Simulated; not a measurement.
**Single-point calculation, with input and output: NaCl**

- system: NaCl (Fm-3m, 2 atoms in the cell)
- method: DFT, PBE, plane waves, PAW, no spin polarisation

The structure derives from an entry of the Crystallography Open Database. Figures and captions count atoms from 1; the log counts them from 0 in places.

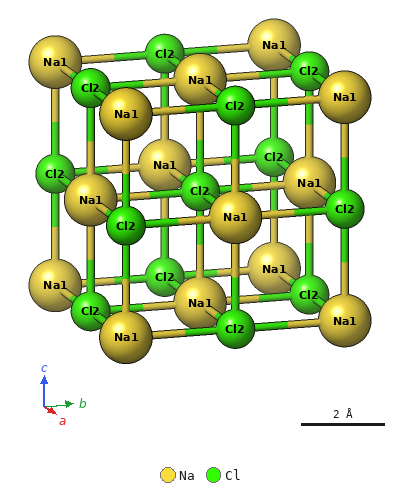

**Figure 1.** The input geometry (ball-and-stick view of the cell 4 times as large as that of the calculation, set on its symmetry axes, seen slightly off an axis; atoms are numbered from 1 in the order of the input). An atom can appear more than once, as a periodic image.

Results in brief:

```csv
quantity,value
outcome,converged
space group (tolerance 0.01 Å),Fm-3m (225)
electrons treated,16
free energy,−2569.5408 eV
Fermi energy,3.982 eV
gap on the k-point mesh,5.24 eV
pressure,1.72 GPa
largest force (length of the vector),under 0.001 eV/Å
hardware,"1 thread of Arm Neoverse V2, 24 GiB of memory available, shared host"
wall time,1.1 s
peak memory,0.25 GiB
```

Notes:

Settings chosen away from the usual ones: scf.initial_density.chi_scale set to 0.3.

Input:
```yaml
crystal:
  lattice:
    - [0.0, 2.7889731799, 2.7889731799]
    - [2.7889731799, 0.0, 2.7889731799]
    - [2.7889731799, 2.7889731799, 0.0]
  atoms:
    - { symbol: Na, position: [0.0, 0.0, 0.0] }
    - { symbol: Cl, position: [0.5, 0.5, 0.5] }
basis:
  ecutwfc: 420
kpoints:
  mp_grid: { grid: [8, 8, 8] }
hamiltonian:
  xc: pbe
scf:
  occupations: { method: gaussian, width: 0.02 }
  initial_density: { chi_scale: 0.3 }
output:
  forces: true
  eigenvalues: true
  stress: true
```

Launched with:
```bash
dft run input.yaml --threads 1 --pin off --max-ram 2560MiB --backend cpu --events-out ev --progress --plain --runs-dir out
```

Output:
```
Engine: dft, aarch64-unknown-linux-gnu
Pseudopotentials: kind: paw
Pseudopotential: Na, paw, valence charge 9, recommended cutoff 420 eV (normal), Na.paw
Pseudopotential: Cl, paw, valence charge 7, recommended cutoff 420 eV (normal), Cl.paw
Functional definition: PBE
  parameter kappa = 0.804
  parameter beta = 0.06672455060314922
  exchange = pbe_x(kappa = kappa, mu = beta*pi^2/3)
  correlation = pbe_c(beta = beta)
Crystal: 2 atoms, lattice volume = 43.387 Å³
Basis set: ecut = 420 eV, 869 PW (Γ), exchange–correlation on 54×54×54 points (8 copies of the dense FFT grid, shifted against one another)
Bands: 12, of which v1, the nominal top of the filled ones, is band 8 counted from 1 (7 counted from 0)
Symmetry: 48 space group operations
Space group: Fm-3m (ITA 225), of the structure as read, at distance tolerance 3.5e-5 Å
k-points: 29 of 512
Non-local potential: Na, projectors of the file, l = 0: 3, l = 1: 2, l = 2: 1
Non-local potential: Cl, projectors of the file, l = 0: 2, l = 1: 2, l = 2: 2
PAW form: soft (Blöchl's): semilocal exchange-correlation on the pseudo side does not see the compensation charge
PAW one-centre angular grid: Na, 110 points (default); XC on 64 Gauss nodes
PAW one-centre angular grid: Cl, 110 points (default); XC on 64 Gauss nodes
Initial density: superposition of atomic densities (chi_scale 0.3, normalization cell, long waves kept (reshape's long-wave potential 0.00 eV rms))
Initial wavefunctions: pseudopotential atomic-orbital guess
Functional: x = pbe(κ = 0.804, μ = 0.2195149727645171), c = pbe(β = 0.06672455060314922)
SCF iter   1: F=—  HF=-2582.259216 eV  |F-HF|=—  |Δ(HF+E_count)|=         —  Δρ=2.28e-1  dr2=2.77e1  ethr=3.10e-3  ⟨swp⟩=5.0  Hψ=2094  notcnv=0
preconditioner: auto → none  [insulator: Δε(μ)=0.978 eV  Ē_g=10.491 eV  σ=0.020 eV  W_gap=1.00  n_scr=14 (ndim 8)  ℏωp=15.9 eV  f_vac=0.000  D(μ)=0.00/eV (n_scr^D=0)  ε∞_Penn≈3.3]
SCF iter   2: F=—  HF=-2570.297841 eV  |F-HF|=—  |Δ(HF+E_count)|=    1.20e1  Δρ=6.26e-2  dr2=1.91e0  ethr=3.10e-3  ⟨swp⟩=4.0  Hψ=1219  notcnv=0
SCF iter   3: F=—  HF=-2569.634669 eV  |F-HF|=—  |Δ(HF+E_count)|=   6.63e-1  Δρ=1.99e-2  dr2=1.94e-1  ethr=3.10e-3  ⟨swp⟩=2.1  Hψ=781  notcnv=0
SCF iter   4: F=—  HF=-2569.543739 eV  |F-HF|=—  |Δ(HF+E_count)|=   9.09e-2  Δρ=5.02e-3  dr2=1.25e-2  ethr=1.21e-3  ⟨swp⟩=3.3  Hψ=671  notcnv=0
SCF iter   5: F=—  HF=-2569.540664 eV  |F-HF|=—  |Δ(HF+E_count)|=   3.07e-3  Δρ=4.06e-4  dr2=6.50e-5  ethr=7.78e-5  ⟨swp⟩=3.9  Hψ=738  notcnv=0
SCF iter   6: F=—  HF=-2569.540820 eV  |F-HF|=—  |Δ(HF+E_count)|=   1.56e-4  Δρ=6.72e-5  dr2=1.72e-6  ethr=4.06e-7  ⟨swp⟩=2.0  Hψ=641  notcnv=0
SCF iter   7: F=-2569.540821 eV  HF=-2569.540821 eV  |F-HF|=1.61e-8  |Δ(HF+E_count)|=   9.67e-7  Δρ=6.58e-6  dr2=9.48e-9  ethr=6.25e-10  ⟨swp⟩=6.9  Hψ=2144  notcnv=0
SCF 1 converged in 7 iterations: F = -2569.540821 eV  dr2 = 9.48e-9
  greatest PAW one-centre occupation: 0.999 electrons in one spin orbital (limit 2), on the Na atom at site 0 (counted from 0), in its partial waves of l = 0
SCF converged after 7 iterations
Free energy (F): -2569.540821 eV
Harris-Foulkes:  -2569.540821 eV  (|F-HF|=1.61e-8)
Internal energy: -2569.540821 eV  (E = F + TS)
E sigma→0 (E₀):  -2569.540821 eV
Fermi energy:    3.982029 eV
--- Per-component energies (eV) ---
  E_band       = -230.404354
  E_kinetic    = 283.468846
  E_local      = -1513.420848  (includes V_loc(G=0)·N_el)
  E_nonlocal   = 143.646142
  E_hartree    = 533.126893
  E_xc         = -147.244803
  E_vxc        = -173.594110  (∫ρ·V_xc dr)
  E_paw        = -922.548935  (= ΣΔE_a)
  E_vpaw       = -36.758122  (= ΣTr[D̂ρ^β])
  E_aug_tail   = 0.000073  (compensation charges beyond the density's cutoff)
  E_ewald      = -946.568189
  E_smearing   = -0.000000  (= −TS)
  E_closure    = -0.000000  (closes the sum)
  Σ components = -2569.540821   (vs F -2569.540821, Δ=0.00e0)
--- Forces (eV/Å), atoms counted from 1 ---
  atom   1  Na    -0.00000000     0.00000000     0.00000000
  atom   2  Cl     0.00000000    -0.00000000    -0.00000000
  max |Σ_I F_I| component: 5.11e-30 eV/Å
--- Stress (GPa, compression-positive) ---
        1.715655      -0.000000      -0.000000
        0.000000       1.715655      -0.000000
       -0.000000       0.000000       1.715655
  P = ⅓ Tr σ = 1.7157 GPa (17.157 kbar)
--- Band table (eV; the first three rows and the last of 29) ---
  k-point 0: bands = ["-47.4844", "-19.3960", "-19.3960", "-19.3960", "-11.3702", "1.3627", "1.3627", "1.3627", "6.6013", "12.4250", "12.4250", "12.4250"]
  k-point 1: bands = ["-47.4842", "-19.4011", "-19.3964", "-19.3964", "-11.3189", "0.9756", "1.3191", "1.3191", "7.1102", "11.9120", "12.6225", "12.6225"]
  k-point 2: bands = ["-47.4839", "-19.4132", "-19.3972", "-19.3972", "-11.1915", "0.2111", "1.2173", "1.2173", "8.0846", "11.4173", "12.7293", "12.7293"]
  k-point 28: bands = ["-47.4831", "-19.4122", "-19.4122", "-19.4079", "-10.9325", "0.1111", "0.1111", "0.5675", "10.2957", "11.1184", "11.1184", "12.8374"]
```
